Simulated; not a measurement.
**Molecular dynamics, with input and output: C$_{2}$H$_{2}$ClFO$_{2}$ (part 1 of 2)**

C$_{2}$H$_{2}$ClFO$_{2}$, SMILES O=COC(F)Cl, computed with UKS r2SCAN-d3bj/6-31G*.

The geometry comes from this level: PBE0-D4/def2-TZVP. Figures and captions count atoms from 1; the log counts them from 0 in places.

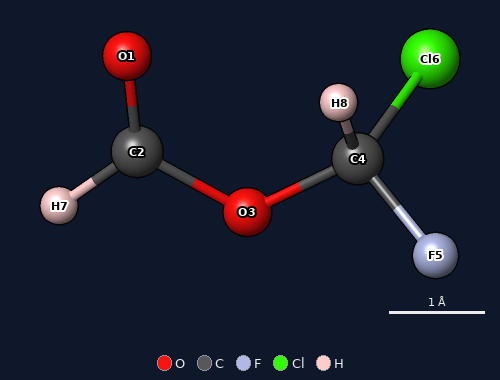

**Figure 1.** The input geometry (ball-and-stick view, seen on its broad side; atoms are numbered from 1 in the order of the input).

## Summary

- outcome: finished
- mean temperature over the second half: 792 K
- trajectory: 30 steps, 15 fs
- ensemble: nvt_langevin
- temperature in the input: 1500 K
- time step: 0.5 fs
- potential energy (last step): −21433.7622 eV
- mean-field energy (last step): −21433.7190 eV
- dispersion energy (last step): −0.0433 eV
- SCF solution under orbital rotations (last step): stable
- largest force (length of the vector) (last step): 2.406 eV/Å
- dipole moment (last step): 1.65 D
- hardware: 4 threads of Intel Xeon, 15 GiB of memory available, shared host
- wall time: 67 s (CPU time 4.2 min)
- peak memory: 0.26 GiB

The program warns: the dispersion correction has no parameters fitted for this combination and takes those fitted for r2SCAN with other terms. So short a trajectory is not equilibrated. The logged temperature at the start can lie below the typed one, since it is counted over all degrees of freedom. The temperature stays far from the 1500 K of the thermostat over the second half: the run isn't equilibrated.

## The input
```yaml
crystal:
  periodic: [false, false, false]
  atoms:
    - {symbol: O, position_ang: [1.135600, -0.437677, 1.393457]}
    - {symbol: C, position_ang: [1.209160, -0.624342, 0.221345]}
    - {symbol: O, position_ang: [0.309401, -0.211661, -0.700114]}
    - {symbol: C, position_ang: [-0.779768, 0.513654, -0.231657]}
    - {symbol: F, position_ang: [-1.086283, 1.395873, -1.188510]}
    - {symbol: Cl, position_ang: [-2.158357, -0.557319, 0.044038]}
    - {symbol: H, position_ang: [2.015293, -1.157650, -0.297832]}
    - {symbol: H, position_ang: [-0.552947, 1.022121, 0.703575]}
basis:
  gaussian: {orbitals: "6-31G*"}
magnetization: {spin_polarized: true, initial_magnetization: 0}
hamiltonian: {xc: {name: r2SCAN}, dispersion: d3bj}
md: {timestep: 0.5 fs, n_steps: 30, ensemble: nvt_langevin, temperature: 1500, initial_velocities: maxwell_boltzmann, friction: 0.01, seed: 995}
```

Run as:
```bash
dft run in.yaml --threads 4 --pin off --events-out ev --progress --plain --max-ram 10444MiB
```

## Log
```
Warning: the engine holds no damping parameters fitted to this dispersion correction and functional, so the run takes those fitted to r2scan beside the three-body term, which d3bj leaves out (hamiltonian.dispersion, under Limitations)
Functional definition: r2SCAN
  name "r2SCAN"
  cite "Furness, Kaplan, Ning, Perdew & Sun, J. Phys. Chem. Lett. 11, 8208 (2020) doi:10.1021/acs.jpclett.0c02405"
  cite "Furness, Kaplan, Ning, Perdew & Sun, J. Phys. Chem. Lett. 11, 9248 (2020) doi:10.1021/acs.jpclett.0c03077"
  parent r2scan
  parameter k0 = 0.174
  parameter k1 = 0.065
  parameter a1 = 4.9479
  exchange = r2scan_x(k0 = k0, k1 = k1, a1 = a1)
  correlation = r2scan_c
1039 factors; their error is unknown
mean field evaluation 1: about -21430.3319 eV, gradient 3.4e1 eV
mean field evaluation 2: about -21419.3074 eV, gradient 6.4e1 eV
mean field evaluation 4: about -21434.1322 eV, gradient 4.9e0 eV
mean field evaluation 8: about -21434.2210 eV, gradient 1.8e-1 eV
mean field evaluation 16: about -21434.1529 eV, gradient 4.3e-4 eV
mean field -21434.15292900 eV, -787.6905915500 hartree, gradient 1.0e-5 eV, S^2 0.000000; 0 other end points of the search recorded, 0 dependent functions left out
the calculation of the forces begins
reference -21434.15293505 eV, -787.6905917726 hartree; 28, 28 occupied and 70, 70 virtual orbitals, 1039 factors
md step     0: t =     0.00 fs  T =  1312.5 K  F+E_penalty+E_count = -21434.19671320 eV  E_kin = 1.357230 eV  (36 SCF iters)
these checks for a lower state are left out or cut short: starts, cluster_reference, orbital_swaps, neighbouring_geometries, increment
1039 factors; their error is unknown
mean field -21434.11919767 eV, -787.6893519464 hartree, gradient 1.3e-5 eV, S^2 0.000000; 0 other end points of the search recorded, 0 dependent functions left out
the calculation of the forces begins
reference -21434.11920369 eV, -787.6893521680 hartree; 28, 28 occupied and 70, 70 virtual orbitals, 1039 factors
md step     1: t =     0.50 fs  T =  1230.9 K  F+E_penalty+E_count = -21434.16295768 eV  E_kin = 1.272804 eV  (37 SCF iters)
[... from here on the SCF iterations and repeated set-up lines of each step are left out, up to the last step ...]
md step     2: t =     1.00 fs  T =  1073.4 K  F+E_penalty+E_count = -21434.08375402 eV  E_kin = 1.109953 eV  (36 SCF iters)
md step     3: t =     1.50 fs  T =   895.9 K  F+E_penalty+E_count = -21433.98696712 eV  E_kin = 0.926417 eV  (37 SCF iters)
md step     4: t =     2.00 fs  T =   771.6 K  F+E_penalty+E_count = -21433.91301812 eV  E_kin = 0.797943 eV  (37 SCF iters)
md step     5: t =     2.50 fs  T =   716.8 K  F+E_penalty+E_count = -21433.87860191 eV  E_kin = 0.741234 eV  (35 SCF iters)
md step     6: t =     3.00 fs  T =   723.0 K  F+E_penalty+E_count = -21433.87309120 eV  E_kin = 0.747636 eV  (36 SCF iters)
md step     7: t =     3.50 fs  T =   722.7 K  F+E_penalty+E_count = -21433.87581739 eV  E_kin = 0.747378 eV  (36 SCF iters)
md step     8: t =     4.00 fs  T =   681.5 K  F+E_penalty+E_count = -21433.86558688 eV  E_kin = 0.704739 eV  (36 SCF iters)
md step     9: t =     4.50 fs  T =   676.0 K  F+E_penalty+E_count = -21433.83588032 eV  E_kin = 0.699053 eV  (36 SCF iters)
md step    10: t =     5.00 fs  T =   681.7 K  F+E_penalty+E_count = -21433.78675379 eV  E_kin = 0.704897 eV  (36 SCF iters)
md step    11: t =     5.50 fs  T =   625.4 K  F+E_penalty+E_count = -21433.72819352 eV  E_kin = 0.646695 eV  (36 SCF iters)
md step    12: t =     6.00 fs  T =   574.4 K  F+E_penalty+E_count = -21433.67212792 eV  E_kin = 0.594018 eV  (36 SCF iters)
md step    13: t =     6.50 fs  T =   532.6 K  F+E_penalty+E_count = -21433.62441391 eV  E_kin = 0.550772 eV  (36 SCF iters)
md step    14: t =     7.00 fs  T =   519.3 K  F+E_penalty+E_count = -21433.59411088 eV  E_kin = 0.536954 eV  (37 SCF iters)
md step    15: t =     7.50 fs  T =   557.9 K  F+E_penalty+E_count = -21433.58260748 eV  E_kin = 0.576879 eV  (36 SCF iters)
md step    16: t =     8.00 fs  T =   548.3 K  F+E_penalty+E_count = -21433.58693714 eV  E_kin = 0.567016 eV  (36 SCF iters)
md step    17: t =     8.50 fs  T =   612.4 K  F+E_penalty+E_count = -21433.61239877 eV  E_kin = 0.633271 eV  (36 SCF iters)
md step    18: t =     9.00 fs  T =   631.2 K  F+E_penalty+E_count = -21433.65971962 eV  E_kin = 0.652728 eV  (37 SCF iters)
md step    19: t =     9.50 fs  T =   718.2 K  F+E_penalty+E_count = -21433.72145755 eV  E_kin = 0.742652 eV  (36 SCF iters)
md step    20: t =    10.00 fs  T =   855.5 K  F+E_penalty+E_count = -21433.78619784 eV  E_kin = 0.884663 eV  (37 SCF iters)
md step    21: t =    10.50 fs  T =   904.9 K  F+E_penalty+E_count = -21433.83325646 eV  E_kin = 0.935697 eV  (37 SCF iters)
md step    22: t =    11.00 fs  T =   891.8 K  F+E_penalty+E_count = -21433.84846375 eV  E_kin = 0.922211 eV  (37 SCF iters)
md step    23: t =    11.50 fs  T =   883.7 K  F+E_penalty+E_count = -21433.83041787 eV  E_kin = 0.913866 eV  (38 SCF iters)
md step    24: t =    12.00 fs  T =   926.1 K  F+E_penalty+E_count = -21433.78453871 eV  E_kin = 0.957666 eV  (37 SCF iters)
md step    25: t =    12.50 fs  T =   902.8 K  F+E_penalty+E_count = -21433.72895516 eV  E_kin = 0.933532 eV  (36 SCF iters)
md step    26: t =    13.00 fs  T =   865.9 K  F+E_penalty+E_count = -21433.69635332 eV  E_kin = 0.895436 eV  (37 SCF iters)
md step    27: t =    13.50 fs  T =   825.8 K  F+E_penalty+E_count = -21433.69298036 eV  E_kin = 0.853928 eV  (38 SCF iters)
md step    28: t =    14.00 fs  T =   799.1 K  F+E_penalty+E_count = -21433.70979307 eV  E_kin = 0.826320 eV  (37 SCF iters)
md step    29: t =    14.50 fs  T =   855.9 K  F+E_penalty+E_count = -21433.74580636 eV  E_kin = 0.885045 eV  (38 SCF iters)
these checks for a lower state are left out or cut short: starts, cluster_reference, orbital_swaps, neighbouring_geometries, increment
1039 factors; their error is unknown
mean field -21433.71895981 eV, -787.6746434766 hartree, gradient 1.6e-5 eV, S^2 0.000000; 0 other end points of the search recorded, 0 dependent functions left out
the calculation of the forces begins
reference -21433.71896589 eV, -787.6746436999 hartree; 28, 28 occupied and 70, 70 virtual orbitals, 1039 factors
1039 factors; their error is unknown
mean field evaluation 256: about -21432.8147 eV, gradient 1.6e1 eV
mean field -21433.71895981 eV, -787.6746434766 hartree, gradient 1.8e-5 eV, S^2 0.000000; 1 other end points of the search recorded, 0 dependent functions left out
the calculation of the forces begins
reference -21433.71896589 eV, -787.6746436999 hartree; 28, 28 occupied and 70, 70 virtual orbitals, 1039 factors
md step    30: t =    15.00 fs  T =   898.3 K  F+E_penalty+E_count = -21433.76223738 eV  E_kin = 0.928894 eV  (36 SCF iters)
```

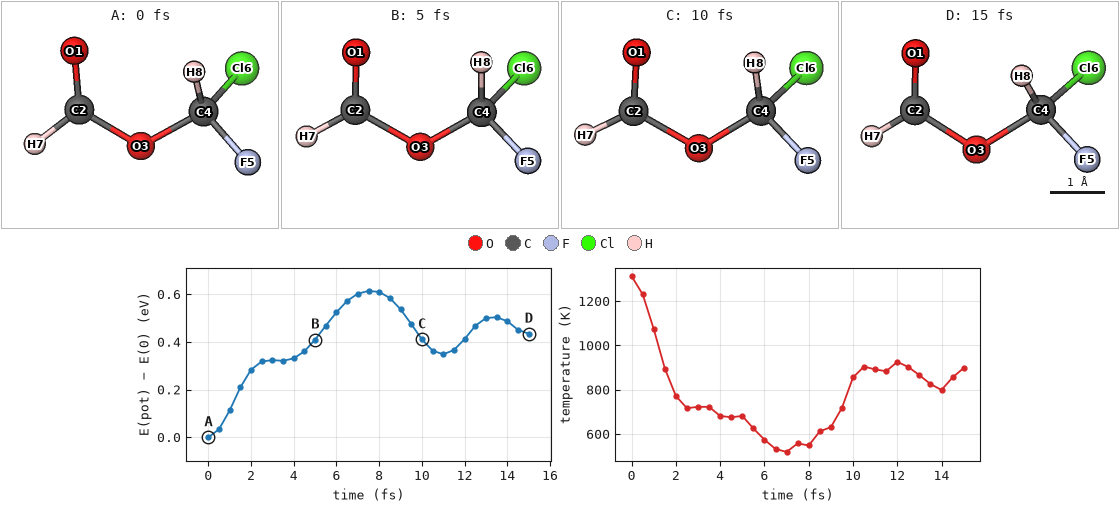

**Figure 2.** Frames of the molecular dynamics (ball-and-stick, seen on its broad side) above the curves, on which the letters mark them. The trajectory kept here has 31 frames over 15 fs. The temperature starts at 1312 K, ranges from 519 to 1312 K and averages 792 K over the second half. The potential energy ends 0.434 eV above its first value. After an unweighted best fit of the last frame on the first, the root-mean-square displacement is 0.14 Å.

```
Total energy: -21433.76224345 eV, -787.6762341211 hartree
Atom 0 at     1.176366    -0.338201     1.418959 Å, force     0.908189    -0.603566    -0.328673 eV/Å
Atom 1 at     1.294650    -0.694814     0.267536 Å, force    -1.724447     0.668017     0.573810 eV/Å
Atom 2 at     0.435002    -0.243814    -0.714462 Å, force    -1.339495    -0.314611     0.176424 eV/Å
Atom 3 at    -0.716021     0.486691    -0.172773 Å, force     0.523512    -0.445560    -2.306026 eV/Å
Atom 4 at    -1.024771     1.412785    -1.110333 Å, force     0.226671    -0.406160     0.496683 eV/Å
Atom 5 at    -2.278927    -0.554166     0.000904 Å, force     1.829016     0.693449     0.196060 eV/Å
Atom 6 at     1.947230    -1.456324    -0.161993 Å, force     0.476558     0.089004    -0.017237 eV/Å
Atom 7 at    -0.300795     0.927655     0.706140 Å, force    -0.900004     0.319429     1.208958 eV/Å
Dipole moment:     0.326600    -0.069875    -0.080462 e Å
```

## Trajectory as extended XYZ (Å, eV, eV/Å), 31 frames, from step=0 to step=30
```
8
Properties=species:S:1:pos:R:3:forces:R:3 step=0 time_fs=0.0 energy=-21434.19671 temperature=1312.5
O     1.1356   -0.4377    1.3935   -0.0766   0.1900   1.2747
C     1.2092   -0.6243    0.2213    0.3891  -0.3146  -0.6740
O     0.3094   -0.2117   -0.7001   -0.0345  -0.0968  -0.6742
C    -0.7798    0.5137   -0.2317    0.1067   0.3186   0.3231
F    -1.0863    1.3959   -1.1885   -0.1000   0.2621  -0.3262
Cl   -2.1584   -0.5573    0.0440   -0.3959  -0.3456   0.0771
H     2.0153   -1.1577   -0.2978    0.0612  -0.0435  -0.1025
H    -0.5529    1.0221    0.7036    0.0499   0.0299   0.1020
8
Properties=species:S:1:pos:R:3:forces:R:3 step=1 time_fs=0.5 energy=-21434.16296 temperature=1230.9
O     1.1346   -0.4329    1.3883   -0.0762   0.2557   1.7906
C     1.2182   -0.6290    0.2237   -0.1774  -0.0033  -0.9026
O     0.3095   -0.2125   -0.7013    0.2386  -0.1797  -0.5596
C    -0.7751    0.5135   -0.2296   -0.2859  -0.3146  -0.5673
F    -1.0867    1.3967   -1.1828   -0.0538   0.3208  -0.3570
Cl   -2.1620   -0.5574    0.0420   -0.4048  -0.4007   0.0395
H     2.0230   -1.1612   -0.2695    0.3198  -0.2443  -0.4434
H    -0.5866    0.9995    0.6922    0.4397   0.5661   0.9998
8
Properties=species:S:1:pos:R:3:forces:R:3 step=2 time_fs=1.0 energy=-21434.08375 temperature=1073.4
O     1.1339   -0.4283    1.3838   -0.0768   0.3214   2.2432
C     1.2271   -0.6336    0.2261   -0.6943   0.2756  -1.0893
O     0.3098   -0.2136   -0.7021    0.4833  -0.2493  -0.4738
C    -0.7706    0.5136   -0.2282   -0.6266  -0.9464  -1.5030
F    -1.0869    1.3978   -1.1777   -0.0060   0.3692  -0.3844
Cl   -2.1661   -0.5575    0.0401   -0.4080  -0.4486  -0.0024
H     2.0310   -1.1662   -0.2432    0.5555  -0.4270  -0.7442
H    -0.6175    0.9786    0.6818    0.7729   1.1051   1.9539
8
Properties=species:S:1:pos:R:3:forces:R:3 step=3 time_fs=1.5 energy=-21433.98697 temperature=895.9
O     1.1335   -0.4240    1.3805   -0.0726   0.3764   2.5541
C     1.2355   -0.6376    0.2280   -1.0705   0.4607  -1.2167
O     0.3101   -0.2151   -0.7030    0.6908  -0.2961  -0.4011
C    -0.7663    0.5139   -0.2275   -0.8754  -1.4842  -2.3053
F    -1.0867    1.3994   -1.1727    0.0407   0.4123  -0.4108
Cl   -2.1701   -0.5574    0.0387   -0.4153  -0.4975  -0.0495
H     2.0404   -1.1745   -0.2198    0.6775  -0.5279  -0.9523
H    -0.6456    0.9596    0.6756    1.0247   1.5562   2.7817
8
Properties=species:S:1:pos:R:3:forces:R:3 step=4 time_fs=2.0 energy=-21433.91302 temperature=771.6
O     1.1330   -0.4199    1.3782   -0.0544   0.4085   2.7150
C     1.2430   -0.6415    0.2295   -1.3566   0.5967  -1.2497
O     0.3105   -0.2174   -0.7039    0.8531  -0.3157  -0.3325
C    -0.7620    0.5142   -0.2268   -1.0162  -1.7674  -2.6556
F    -1.0860    1.4010   -1.1679    0.0905   0.4463  -0.4205
Cl   -2.1739   -0.5570    0.0374   -0.4256  -0.5458  -0.0993
H     2.0491   -1.1845   -0.1999    0.7391  -0.5839  -1.0951
H    -0.6703    0.9440    0.6789    1.1702   1.7613   3.1377
8
Properties=species:S:1:pos:R:3:forces:R:3 step=5 time_fs=2.5 energy=-21433.87860 temperature=716.8
O     1.1331   -0.4160    1.3761   -0.0353   0.4428   2.8755
C     1.2495   -0.6455    0.2313   -1.5412   0.6662  -1.3240
O     0.3113   -0.2203   -0.7047    0.9629  -0.3089  -0.2732
C    -0.7573    0.5145   -0.2264   -1.0943  -1.7530  -2.4248
F    -1.0851    1.4025   -1.1637    0.1465   0.4679  -0.4231
Cl   -2.1777   -0.5564    0.0360   -0.4296  -0.5901  -0.1486
H     2.0564   -1.1960   -0.1834    0.7520  -0.6050  -1.1833
H    -0.6920    0.9339    0.6916    1.2388   1.6801   2.9015
8
Properties=species:S:1:pos:R:3:forces:R:3 step=6 time_fs=3.0 energy=-21433.87309 temperature=723.0
O     1.1331   -0.4119    1.3745   -0.0123   0.4603   2.9658
C     1.2552   -0.6495    0.2330   -1.5782   0.6587  -1.3960
O     0.3130   -0.2233   -0.7057    1.0342  -0.2947  -0.2139
C    -0.7524    0.5143   -0.2264   -1.1591  -1.5183  -1.7836
F    -1.0838    1.4041   -1.1599    0.2041   0.4661  -0.4197
Cl   -2.1815   -0.5555    0.0348   -0.4234  -0.6299  -0.1976
H     2.0655   -1.2088   -0.1694    0.6476  -0.5468  -1.1967
H    -0.7122    0.9293    0.7104    1.2871   1.4046   2.2418
8
Properties=species:S:1:pos:R:3:forces:R:3 step=7 time_fs=3.5 energy=-21433.87582 temperature=722.7
O     1.1327   -0.4077    1.3738    0.0359   0.4350   2.8952
C     1.2609   -0.6536    0.2343   -1.5507   0.6294  -1.3692
O     0.3150   -0.2256   -0.7072    1.0978  -0.2894  -0.1451
C    -0.7478    0.5139   -0.2262   -1.2353  -1.1565  -0.9044
F    -1.0823    1.4059   -1.1565    0.2577   0.4427  -0.3995
Cl   -2.1850   -0.5550    0.0337   -0.4065  -0.6602  -0.2468
H     2.0766   -1.2229   -0.1580    0.4577  -0.4251  -1.1534
H    -0.7312    0.9285    0.7350    1.3434   1.0241   1.3233
8
Properties=species:S:1:pos:R:3:forces:R:3 step=8 time_fs=4.0 energy=-21433.86559 temperature=681.5
O     1.1321   -0.4034    1.3738    0.1083   0.3824   2.7228
C     1.2666   -0.6577    0.2353   -1.5397   0.6111  -1.2523
O     0.3173   -0.2273   -0.7086    1.1480  -0.2893  -0.0860
C    -0.7437    0.5136   -0.2260   -1.3158  -0.7721   0.0431
F    -1.0807    1.4080   -1.1534    0.3066   0.4089  -0.3644
Cl   -2.1882   -0.5550    0.0324   -0.3789  -0.6761  -0.2915
H     2.0857   -1.2391   -0.1482    0.2671  -0.2922  -1.0971
H    -0.7469    0.9296    0.7637    1.4045   0.6273   0.3254
```
